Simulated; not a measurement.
# GaBO3 (R-3c): Se_B, q = 0

How does the lattice of GaBO3 (R-3c) respond to Se_B at charge 0, and which states lie at the filling edge? The model is a cell of 80 host atoms with 1 B taken out and 1 Se put in.

Program: an electronic-structure code. Level of theory: plane-wave PAW DFT, PBEsol; relaxation and single points of a defect supercell. Results are calculated unless marked as measured.

## 1. The structure

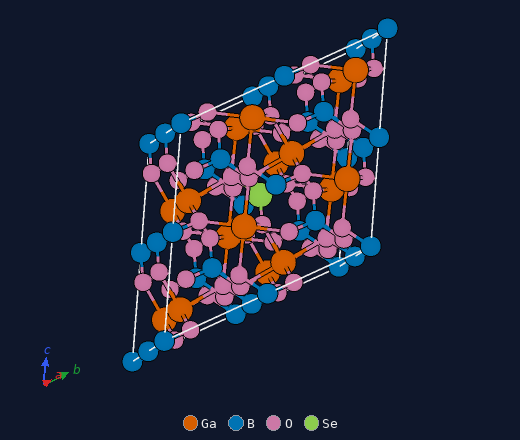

The cell as given, slightly off an axis (gallium orange, boron blue, oxygen pink, selenium green). Bonds to atoms that aren't drawn are left out. Some periodic images of atoms are drawn too.

The cell holds 80 atoms: 16 Ga, 15 B, 48 O and 1 Se. Cell: a = 10.832 Å, b = 10.832 Å, c = 10.832 Å, α = 50.1°, β = 50.1°, γ = 50.1°. It derives from GaBO3 (space group R-3c). Nearest the centre at fractional (0.625, 0.625, 0.125): Se63 at 0.00 Å, O46 at 1.38 Å, O25 at 1.38 Å, O77 at 1.38 Å, O70 at 2.86 Å, O68 at 2.86 Å, O69 at 2.86 Å, O49 at 2.86 Å.

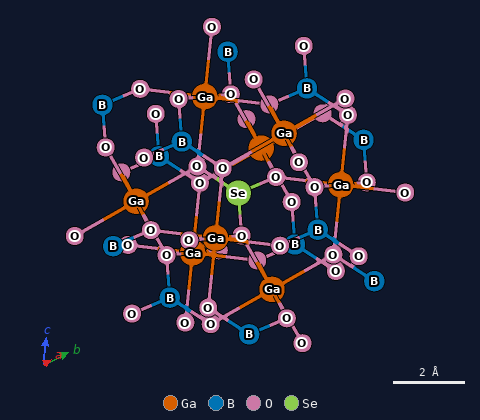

The atoms within 5 Å of the centre.

Coordinates:

```xyz
80
Lattice="4.5849 2.6471 9.4498 -4.5849 2.6471 9.4498 0.0000 -5.2942 9.4498" Properties=species:S:1:pos:R:3 pbc="T T T"
Ga    0.0000    0.0000    7.0874
Ga    0.0000    0.0000    0.0000
B     0.0000    0.0000    3.5437
B     0.0000    0.0000   10.6311
O     0.9120    1.3235    8.2686
O    -1.6022    0.1281    8.2686
O     0.6902   -1.4516    8.2686
O     1.6022   -0.1281    5.9062
O    -0.6902    1.4516    5.9062
O    -0.9120   -1.3235    5.9062
Ga    0.0000   -2.6471   11.8123
Ga    0.0000   -2.6471    4.7249
B     0.0000   -2.6471    8.2686
B     0.0000   -2.6471   15.3560
O     0.9120   -1.3235   12.9935
O    -1.6022   -2.5190   12.9935
O     0.6902   -4.0987   12.9935
O     1.6022   -2.7752   10.6311
O    -0.6902   -1.1955   10.6311
O    -0.9120   -3.9706   10.6311
Ga   -2.2925    1.3235   11.8123
Ga   -2.2925    1.3235    4.7249
B    -2.2925    1.3235    8.2686
B    -2.2925    1.3235   15.3560
O    -1.3804    2.6471   12.9935
O    -3.8947    1.4516   12.9935
O    -1.6022   -0.1281   12.9935
O    -0.6902    1.1955   10.6311
O    -2.9827    2.7752   10.6311
O    -3.2045    0.0000   10.6311
Ga   -2.2925   -1.3235   16.5372
Ga   -2.2925   -1.3235    9.4498
B    -2.2925   -1.3235   12.9935
B    -2.2925   -1.3235   20.0809
O    -1.3804    0.0000   17.7185
O    -3.8947   -1.1955   17.7185
O    -1.6022   -2.7752   17.7185
O    -0.6902   -1.4516   15.3560
O    -2.9827    0.1281   15.3560
O    -3.2045   -2.6471   15.3560
Ga    2.2925    1.3235   11.8123
Ga    2.2925    1.3235    4.7249
B     2.2925    1.3235    8.2686
B     2.2925    1.3235   15.3560
O     3.2045    2.6471   12.9935
O     0.6902    1.4516   12.9935
O     2.9827   -0.1281   12.9935
O     3.8947    1.1955   10.6311
O     1.6022    2.7752   10.6311
O     1.3804    0.0000   10.6311
Ga    2.2925   -1.3235   16.5372
Ga    2.2925   -1.3235    9.4498
B     2.2925   -1.3235   12.9935
B     2.2925   -1.3235   20.0809
O     3.2045    0.0000   17.7185
O     0.6902   -1.1955   17.7185
O     2.9827   -2.7752   17.7185
O     3.8947   -1.4516   15.3560
O     1.6022    0.1281   15.3560
O     1.3804   -2.6471   15.3560
Ga    0.0000    2.6471   16.5372
Ga    0.0000    2.6471    9.4498
Se    0.0000    2.6471   12.9935
B     0.0000    2.6471   20.0809
O     0.9120    3.9706   17.7185
O    -1.6022    2.7752   17.7185
O     0.6902    1.1955   17.7185
O     1.6022    2.5190   15.3560
O    -0.6902    4.0987   15.3560
O    -0.9120    1.3235   15.3560
Ga    0.0000    0.0000   21.2622
Ga    0.0000    0.0000   14.1748
B     0.0000    0.0000   17.7185
B     0.0000    0.0000   24.8058
O     0.9120    1.3235   22.4434
O    -1.6022    0.1281   22.4434
O     0.6902   -1.4516   22.4434
O     1.6022   -0.1281   20.0809
O    -0.6902    1.4516   20.0809
O    -0.9120   -1.3235   20.0809
```

Known beforehand: the electronic dielectric constant, (3.90, 3.90, 3.48), and the static one, (10.39, 10.39, 11.08), from a response run on this crystal (DFPT, PBEsol) at that run's own cell.

The cell's shortest repeat is 9.2 Å.

The run is spin-polarised, with the moment locked to 1 μB.

## 2. Relaxation, PBEsol

Random displacements of about 0.05 Å break the site symmetry at the start, so that the relaxation can reach a distorted minimum if there is one. Forces are taken at one point at (¼, ¼, ¼). The electron count is odd, so at least one spin is unpaired; this run locks the moment at 1 μB.

The input, q0_M1.relax/input.yaml:

```yaml
crystal:
  lattice:
    - [2.29245231, 1.32354796, 4.72492267]
    - [-2.29245231, 1.32354796, 4.72492267]
    - [0.0, -2.64709591, 4.72492267]
  atoms:
    - { symbol: Ga, position: [0.5, 0.5, 0.5] }
    - { symbol: Ga, position: [0.0, 0.0, 0.0] }
    - { symbol: B, position: [0.25, 0.25, 0.25] }
    - { symbol: B, position: [0.75, 0.75, 0.75] }
    - { symbol: O, position: [0.94892307, 0.55107693, 0.25] }
    - { symbol: O, position: [0.25, 0.94892307, 0.55107693] }
    - { symbol: O, position: [0.55107693, 0.25, 0.94892307] }
    - { symbol: O, position: [0.75, 0.05107693, 0.44892307] }
    - { symbol: O, position: [0.44892307, 0.75, 0.05107693] }
    - { symbol: O, position: [0.05107693, 0.44892307, 0.75] }
  supercell: [2, 2, 2]
  defects: [{ substitution: { at: 62, symbol: Se } }]
basis:
  ecutwfc: 420
  xc_grid: 2
hamiltonian:
  xc: pbesol
kpoints:
  mp_grid: { grid: [1, 1, 1], shift: [0.25, 0.25, 0.25] }
magnetization:
  spin_polarized: true
  initial_magnetization: 1
  spin_locking: { lock_magnetization: hard }
scf:
  occupations: { method: fixed }
  max_iter: 100
output:
  forces: true
  charged_corrections: { epsilon: [3.9, 3.9, 3.48], static_epsilon: [10.39, 10.39, 11.08] }
relax:
  f_tol: 0.02
  max_steps: 80
  random_displacement: { amplitude: 0.05, seed: 760 }
checkpoint:
  write: "../q0_M1.relax.run"
  compress: false
  write_wavefunctions: true
  write_every: 100000
```

Launch:

```
> dft run input.yaml --threads 4 --pin off --max-ram 7536MiB --backend cpu --events-out ev --progress --plain --runs-dir out
```

Numbers of over 12 decimals in the logs are rounded to 6 here.

Log:

```text
[... repeated set-up lines and file paths are left out, and long positions are rounded to six places ...]
Engine: dft, aarch64-unknown-linux-gnu
Pseudopotentials: kind: paw
Pseudopotential: Ga, paw, valence charge 13, recommended cutoff 420 eV (normal), Ga.paw
Pseudopotential: B, paw, valence charge 3, recommended cutoff 420 eV (normal), B.paw
Pseudopotential: O, paw, valence charge 6, recommended cutoff 420 eV (normal), O.paw
Pseudopotential: Se, paw, valence charge 16, recommended cutoff 420 eV (normal), Se.paw
Functional definition: PBEsol
  exchange = pbesol_x
  correlation = pbesol_c
Crystal: 80 atoms, lattice volume = 688.139 Å³
Basis set: ecut = 420 eV, 13447 PW (Γ), exchange–correlation on 150×150×150 points (8 copies of the dense FFT grid, shifted against one another)
Bands: 359, of which v1, the nominal top of the filled ones, is band 279 counted from 1 (278 counted from 0)
Symmetry: 1 space group operations
k-points: 1
Non-local potential: Ga, projectors of the file, l = 0: 2, l = 1: 2, l = 2: 3, l = 3: 1
Non-local potential: B, projectors of the file, l = 0: 2, l = 1: 2, l = 2: 1
Non-local potential: O, projectors of the file, l = 0: 2, l = 1: 2, l = 2: 1
Non-local potential: Se, projectors of the file, l = 0: 2, l = 1: 2, l = 2: 3, l = 3: 1
PAW form: soft (Blöchl's): semilocal exchange-correlation on the pseudo side does not see the compensation charge
PAW frozen core: Ga, regenerated for the run's functional, and the local potential with it (the file was generated under x = pbe(κ = 0.804, μ = 0.219515), c = pbe(β = 0.066725))
PAW frozen core: B, regenerated for the run's functional, and the local potential with it (the file was generated under x = pbe(κ = 0.804, μ = 0.219515), c = pbe(β = 0.066725))
PAW frozen core: O, regenerated for the run's functional, and the local potential with it (the file was generated under x = pbe(κ = 0.804, μ = 0.219515), c = pbe(β = 0.066725))
PAW frozen core: Se, regenerated for the run's functional, and the local potential with it (the file was generated under x = pbe(κ = 0.804, μ = 0.219515), c = pbe(β = 0.066725))
PAW one-centre angular grid: Ga, 590 points (default); XC on 64 Gauss nodes
PAW one-centre angular grid: B, 110 points (default); XC on 64 Gauss nodes
PAW one-centre angular grid: O, 110 points (default); XC on 64 Gauss nodes
PAW one-centre angular grid: Se, 590 points (default); XC on 64 Gauss nodes
Initial density: superposition of atomic densities (chi_scale 0.1, normalization cell, long waves kept (reshape's long-wave potential 0.19 eV rms))
Starting moments: Σ|m| = 1 μB on 80 of 80 sites
Initial wavefunctions: pseudopotential atomic-orbital guess
Functional: x = pbesol(κ = 0.804, μ = 0.123457), c = pbesol(β = 0.046)
SCF iter   1: F=—  HF=-94583.600532 eV  |F-HF|=—  |Δ(HF+E_count)|=         —  Δρ=6.63e-2 (↑6.36e-2 ↓6.63e-2)  dr2=9.21e1  dr2_m=1.75e-2  M=1.000 μB ∫|m|=1.070 μB  β_m=0.30  ethr=3.10e-3  ⟨swp⟩=5.0  Hψ=2286  notcnv=0  defer=152
preconditioner: auto → Resta (q_TF=auto, 2.634 Å⁻¹)  ε∞=3.9  [insulator: Δε(μ)=0.639 eV  Ē_g=19.558 eV  n_scr=210 (ndim 8)  ℏωp=33.1 eV  f_vac=0.000  ε∞_Penn≈3.9]
spin=Collinear: Resta preconditioning applied to the charge; magnetization (m = ρ↑ − ρ↓) channel mixes plain (no charge-response kernel on spin).
SCF iter   2: F=—  HF=-94564.210459 eV  |F-HF|=—  |Δ(HF+E_count)|=    1.94e1  Δρ=4.20e-2 (↑3.99e-2 ↓4.20e-2)  dr2=3.20e1  dr2_m=2.98e-2  M=1.000 μB ∫|m|=1.066 μB  β_m=0.50  ethr=3.10e-3  ⟨swp⟩=3.0  Hψ=1306  notcnv=0  defer=155
SCF iter   3: F=—  HF=-94554.382452 eV  |F-HF|=—  |Δ(HF+E_count)|=    9.83e0  Δρ=1.36e-2 (↑1.35e-2 ↓1.36e-2)  dr2=4.01e0  dr2_m=4.76e-2  M=1.000 μB ∫|m|=1.078 μB  β_m=0.64  ethr=3.10e-3  ⟨swp⟩=3.5  Hψ=1603  notcnv=0  defer=156
SCF iter   4: F=—  HF=-94553.698764 eV  |F-HF|=—  |Δ(HF+E_count)|=   6.84e-1  Δρ=7.25e-3 (↑5.54e-3 ↓7.25e-3)  dr2=1.60e0  dr2_m=2.83e-2  M=1.000 μB ∫|m|=1.101 μB  β_m=0.63  ethr=7.20e-4  ⟨swp⟩=3.0  Hψ=1316  notcnv=0  defer=156
SCF iter   5: F=—  HF=-94553.504326 eV  |F-HF|=—  |Δ(HF+E_count)|=   1.94e-1  Δρ=2.76e-3 (↑1.84e-3 ↓2.76e-3)  dr2=1.12e-1  dr2_m=9.99e-3  M=1.000 μB ∫|m|=1.122 μB  β_m=0.70  ethr=2.88e-4  ⟨swp⟩=3.0  Hψ=1312  notcnv=0  defer=157
SCF iter   6: F=—  HF=-94553.528284 eV  |F-HF|=—  |Δ(HF+E_count)|=   2.40e-2  Δρ=1.15e-3 (↑1.14e-3 ↓1.15e-3)  dr2=2.82e-2  dr2_m=2.52e-3  M=1.000 μB ∫|m|=1.128 μB  β_m=0.78  ethr=2.00e-5  ⟨swp⟩=3.5  Hψ=1134  notcnv=0  defer=157
SCF iter   7: F=—  HF=-94553.533945 eV  |F-HF|=—  |Δ(HF+E_count)|=   5.66e-3  Δρ=4.09e-4 (↑3.58e-4 ↓4.09e-4)  dr2=3.20e-3  dr2_m=2.05e-4  M=1.000 μB ∫|m|=1.125 μB  β_m=0.72  ethr=5.06e-6  ⟨swp⟩=3.0  Hψ=1132  notcnv=0  defer=157
SCF iter   8: F=—  HF=-94553.534934 eV  |F-HF|=—  |Δ(HF+E_count)|=   9.89e-4  Δρ=1.94e-4 (↑1.25e-4 ↓1.94e-4)  dr2=7.16e-4  dr2_m=5.46e-5  M=1.000 μB ∫|m|=1.122 μB  β_m=0.74  ethr=5.74e-7  ⟨swp⟩=2.0  Hψ=1279  notcnv=0  defer=157
SCF iter   9: F=—  HF=-94553.534952 eV  |F-HF|=—  |Δ(HF+E_count)|=   1.81e-5  Δρ=7.15e-5 (↑5.89e-5 ↓7.15e-5)  dr2=8.39e-5  dr2_m=1.07e-5  M=1.000 μB ∫|m|=1.120 μB  β_m=0.78  ethr=1.29e-7  ⟨swp⟩=2.5  Hψ=1108  notcnv=0  defer=157
SCF iter  10: F=—  HF=-94553.534966 eV  |F-HF|=—  |Δ(HF+E_count)|=   1.39e-5  Δρ=2.64e-5 (↑2.32e-5 ↓2.64e-5)  dr2=5.75e-6  dr2_m=2.09e-6  M=1.000 μB ∫|m|=1.118 μB  β_m=0.76  ethr=1.80e-9  ⟨swp⟩=2.0  Hψ=2411  notcnv=0
SCF iter  11: F=—  HF=-94553.534968 eV  |F-HF|=—  |Δ(HF+E_count)|=   2.41e-6  Δρ=1.74e-5 (↑1.01e-5 ↓1.74e-5)  dr2=2.72e-6  dr2_m=7.04e-7  M=1.000 μB ∫|m|=1.117 μB  β_m=0.69  ethr=1.03e-9  ⟨swp⟩=4.0  Hψ=2397  notcnv=0
SCF iter  12: F=—  HF=-94553.534968 eV  |F-HF|=—  |Δ(HF+E_count)|=   4.43e-8  Δρ=8.45e-6 (↑4.62e-6 ↓8.45e-6)  dr2=3.15e-7  dr2_m=2.35e-7  M=1.000 μB ∫|m|=1.117 μB  β_m=0.85  ethr=4.88e-10  ⟨swp⟩=3.0  Hψ=1840  notcnv=0
SCF iter  13: F=-94553.534969 eV  HF=-94553.534969 eV  |F-HF|=6.76e-8  |Δ(HF+E_count)|=   3.89e-7  Δρ=2.82e-6 (↑2.82e-6 ↓2.36e-6)  dr2=8.60e-8  dr2_m=1.51e-8  M=1.000 μB ∫|m|=1.117 μB  ethr=5.66e-11  ⟨swp⟩=3.5  Hψ=1842  notcnv=0
SCF 1 converged in 13 iterations: F = -94553.534969 eV  dr2 = 8.60e-8
  greatest PAW one-centre occupation: 1.000 electrons in one spin orbital (limit 2), on the Se atom at site 62 (counted from 0), in its partial waves of l = 2
relax step   1: F+E_penalty+E_count = -94553.53496861 eV  Δ(F+E_penalty+E_count) = +0.000e0 eV  max|allowed force component| = 2.654e1 eV/Å  Δτ_max = 0.0000 Å  (13 SCF iters, dr2 threshold 1.00e-5 eV, accepted)
[... the SCF cycles and remarks between the steps are left out from here to the last step ...]
relax step   2: F+E_penalty+E_count = -94564.81802901 eV  Δ(F+E_penalty+E_count) = -1.128e1 eV  max|allowed force component| = 1.046e1 eV/Å  Δτ_max = 0.1720 Å  (7 SCF iters, dr2 threshold 1.00e-4 eV, accepted)
relax step   3: F+E_penalty+E_count = -94568.66354349 eV  Δ(F+E_penalty+E_count) = -3.846e0 eV  max|allowed force component| = 2.701e0 eV/Å  Δτ_max = 0.1970 Å  (7 SCF iters, dr2 threshold 1.00e-4 eV, accepted)
relax step   4: F+E_penalty+E_count = -94569.27745231 eV  Δ(F+E_penalty+E_count) = -6.139e-1 eV  max|allowed force component| = 7.017e-1 eV/Å  Δτ_max = 0.0972 Å  (6 SCF iters, dr2 threshold 1.00e-4 eV, accepted)
relax step   5: F+E_penalty+E_count = -94569.47185671 eV  Δ(F+E_penalty+E_count) = -1.944e-1 eV  max|allowed force component| = 1.574e0 eV/Å  Δτ_max = 0.2000 Å  (8 SCF iters, dr2 threshold 3.29e-5 eV, accepted)
relax step   6: F+E_penalty+E_count = -94569.67224542 eV  Δ(F+E_penalty+E_count) = -2.004e-1 eV  max|allowed force component| = 4.201e-1 eV/Å  Δτ_max = 0.0845 Å  (6 SCF iters, dr2 threshold 1.00e-4 eV, accepted)
relax step   7: F+E_penalty+E_count = -94569.55055895 eV  Δ(F+E_penalty+E_count) = +1.217e-1 eV  max|allowed force component| = 8.271e-1 eV/Å  Δτ_max = 0.2000 Å  (8 SCF iters, dr2 threshold 1.26e-5 eV, rejected (line search))
relax step   8: F+E_penalty+E_count = -94569.70792107 eV  Δ(F+E_penalty+E_count) = -3.568e-2 eV  max|allowed force component| = 2.250e-1 eV/Å  Δτ_max = 0.0755 Å  (10 SCF iters, accepted)
relax step   9: F+E_penalty+E_count = -94569.71403581 eV  Δ(F+E_penalty+E_count) = -6.115e-3 eV  max|allowed force component| = 3.216e-2 eV/Å  Δτ_max = 0.0215 Å  (6 SCF iters, dr2 threshold 3.61e-6 eV, accepted)
relax step  10: F+E_penalty+E_count = -94569.71446912 eV  Δ(F+E_penalty+E_count) = -4.333e-4 eV  max|allowed force component| = 2.478e-2 eV/Å  Δτ_max = 0.0040 Å  (6 SCF iters, accepted)
SCF iter   1: F=—  HF=-94569.713724 eV  |F-HF|=—  |Δ(HF+E_count)|=         —  Δρ=2.21e-4 (↑2.20e-4 ↓2.21e-4)  dr2=5.16e-4  dr2_m=9.72e-6  M=1.000 μB ∫|m|=1.077 μB  β_m=0.30  ethr=5.79e-7  ⟨swp⟩=4.0  Hψ=1459  notcnv=0  defer=157
SCF iter   2: F=—  HF=-94569.713627 eV  |F-HF|=—  |Δ(HF+E_count)|=   9.75e-5  Δρ=1.51e-4 (↑1.48e-4 ↓1.51e-4)  dr2=2.15e-4  dr2_m=4.82e-6  M=1.000 μB ∫|m|=1.077 μB  β_m=0.56  ethr=9.26e-8  ⟨swp⟩=2.0  Hψ=746  notcnv=0  defer=152
SCF iter   3: F=—  HF=-94569.713550 eV  |F-HF|=—  |Δ(HF+E_count)|=   7.70e-5  Δρ=3.46e-5 (↑3.46e-5 ↓3.11e-5)  dr2=2.10e-5  dr2_m=3.37e-7  M=1.000 μB ∫|m|=1.077 μB  β_m=0.53  ethr=3.87e-8  ⟨swp⟩=2.0  Hψ=1017  notcnv=0  defer=152
SCF iter   4: F=—  HF=-94569.714676 eV  |F-HF|=—  |Δ(HF+E_count)|=   1.13e-3  Δρ=8.65e-6 (↑8.24e-6 ↓8.65e-6)  dr2=1.25e-6  dr2_m=3.53e-8  M=1.000 μB ∫|m|=1.077 μB  β_m=0.76  ethr=3.77e-9  ⟨swp⟩=2.0  Hψ=1087  notcnv=0  defer=152
SCF iter   5: F=—  HF=-94569.714677 eV  |F-HF|=—  |Δ(HF+E_count)|=   1.05e-6  Δρ=4.34e-6 (↑4.29e-6 ↓4.34e-6)  dr2=4.07e-7  dr2_m=1.83e-9  M=1.000 μB ∫|m|=1.077 μB  β_m=0.66  ethr=2.24e-10  ⟨swp⟩=2.0  Hψ=1099  notcnv=0  defer=152
SCF iter   6: F=-94569.714677 eV  HF=-94569.714677 eV  |F-HF|=4.77e-9  |Δ(HF+E_count)|=   1.04e-7  Δρ=1.06e-6 (↑1.04e-6 ↓1.06e-6)  dr2=2.27e-8  dr2_m=9.97e-11  M=1.000 μB ∫|m|=1.077 μB  ethr=1.80e-11  ⟨swp⟩=2.0  Hψ=2370  notcnv=0
SCF 11 converged in 6 iterations: F = -94569.714677 eV  dr2 = 2.27e-8
relax step  11: F+E_penalty+E_count = -94569.71467651 eV  Δ(F+E_penalty+E_count) = -2.074e-4 eV  max|allowed force component| = 8.435e-3 eV/Å  Δτ_max = 0.0030 Å  (6 SCF iters, accepted)
NSCF: frozen V_eff on 1 k-points
the band table was solved once a step of the walk had ended and its energy, with any forces and stress, was formed, with the checks that follow a solve (2892 applications of the Hamiltonian). They found nothing against the state; [...]
SCF converged after 6 iterations
Stability checked in part: among states of this total moment the steps that led to this state did not find it unstable. No probe was made; neither looks for a lower state of another moment (fixed_total_moment; see scf.lower_state_search)
Magnetization: 1.0000 μB (279.0000 up, 278.0000 down)
Absolute magnetization: 1.0555 μB (∫|ρ↑−ρ↓|, with the PAW one-centre terms)
Spin contamination: 0.0012 ħ² per cell (⟨S²⟩ above its minimum at these occupations)
Per-site moments (μB) at R_I (Å): [(0.000662566, 0.811616), (5.7300568556304356e-5, 0.807923), (4.631538181347143e-5, 0.567869), [... 77 left out ...]
Free energy (F): -94569.714677 eV
Harris-Foulkes:  -94569.714677 eV  (|F-HF|=4.77e-9)
Internal energy: -94569.714677 eV  (E = F + TS)
E sigma→0 (E₀):  -94569.714677 eV
Fermi energy:    10.604045 (↑ 10.604045, ↓ 9.224633) eV
--- Per-component energies (eV) ---
  E_band       = -775.827499
  E_kinetic    = 11196.595871
  E_local      = -46145.183421  (includes V_loc(G=0)·N_el)
  E_nonlocal   = 8895.107413
  E_hartree    = 19898.150118
  E_xc         = -5140.850312
  E_vxc        = -6049.973460  (∫ρ·V_xc dr)
  E_paw        = -41721.906972  (= ΣΔE_a)
  E_vpaw       = -8468.793298  (= ΣTr[D̂ρ^β])
  E_aug_tail   = 0.118337  (compensation charges beyond the density's cutoff)
  E_ewald      = -41568.476289
  E_core_change = 16.730579  (= ΣΔE_core)
  E_smearing   = -0.000000  (= −TS)
  E_closure    = 0.000000  (closes the sum)
  Σ components = -94569.714677   (vs F -94569.714677, Δ=0.00e0)
--- Forces (eV/Å), atoms counted from 1 ---
  atom   1  Ga     0.00062741     0.00081077     0.00000377
  atom   2  Ga     0.00036312    -0.00077204    -0.00304957
  [... 22 atoms left out ...]
  atom  25  O      0.00174457     0.00297261     0.00120760
  [... 2 atoms left out ...]
  atom  28  O     -0.00052035     0.00010583    -0.00005004
  [... 17 atoms left out ...]
  atom  46  O      0.00295038     0.00003798    -0.00062529
  [... 2 atoms left out ...]
  atom  49  O      0.00167737    -0.00068365     0.00014654
  [... 13 atoms left out ...]
  atom  63  Se    -0.00314421    -0.00174234    -0.00598578
  [... 4 atoms left out ...]
  atom  68  O      0.00278388    -0.00110842     0.00226487
  atom  69  O      0.00017084     0.00025937    -0.00034478
  atom  70  O     -0.00217074    -0.00266811     0.00352147
  [... 6 atoms left out ...]
  atom  77  O     -0.00314298     0.00428841    -0.00843391
  [... 2 atoms left out ...]
  atom  80  O      0.00012107     0.00055935    -0.00134638
  max |Σ_I F_I| component: 5.05e-5 eV/Å
--- Band table (eV) ---
  k-point 0 ↑: bands = ["-39.3852", "-39.3852", "-39.1209", "-39.1208", [... 351 left out ...] "20.8151", "20.8844", "20.8922", "20.9997"]
  k-point 0 ↓: bands = ["-39.3609", "-39.3609", "-39.0131", "-39.0131", [... 351 left out ...] "20.8264", "20.8994", "20.9186", "21.0109"]
--- Relaxed structure (11 steps of the walk, 10 accepted, 0 SCFs on fresh bases) ---
  F+E_penalty+E_count = -94569.71467651 eV   max|allowed force component| = 8.435e-3 eV/Å
  atoms:
    - { symbol: Ga, position: [0.250038, 0.249401, 0.252893] }
    - { symbol: Ga, position: [0.000121, 0.000523, -0.003270] }
    [... 22 atoms left out ...]
    - { symbol: O, position: [0.429094, 0.822948, 0.116860] }
    [... 2 atoms left out ...]
    - { symbol: O, position: [0.375155, 0.526613, 0.224140] }
    [... 17 atoms left out ...]
    - { symbol: O, position: [0.617288, 0.429326, 0.322247] }
    [... 2 atoms left out ...]
    - { symbol: O, position: [0.724724, 0.375340, 0.025884] }
    [... 13 atoms left out ...]
    - { symbol: Se, position: [0.633649, 0.633755, 0.132985] }
    [... 4 atoms left out ...]
    - { symbol: O, position: [0.878193, 0.523862, 0.222860] }
    - { symbol: O, position: [0.723496, 0.878370, 0.023085] }
    - { symbol: O, position: [0.523759, 0.723563, 0.377579] }
    [... 6 atoms left out ...]
    - { symbol: O, position: [0.822924, 0.617559, 0.928508] }
    [... 2 atoms left out ...]
    - { symbol: O, position: [0.526533, 0.724843, 0.874574] }
```

Elapsed: 5.9 min, on 4 threads of Arm Neoverse V1, shared host; peak memory 3.1 GiB; 23 min of CPU time.

(Continued in part 2 of 2.)

[Logs are printed without paths, hosts, clocks, repeated set-up lines and the standing remarks that a program may print on its own settings, such as how far it seeks lower states.]

[Hosts, paths, dates, database ids (printed as entryN), source tags and the programs' standing remarks are cut or masked in the printed files.]

[A defect's name tells the site on which it was built; relaxed atoms can leave that site.]

[For some hosts the program warned that the k-mesh of the response run may be too coarse for force constants and the static dielectric constant; such warnings are not shown here.]
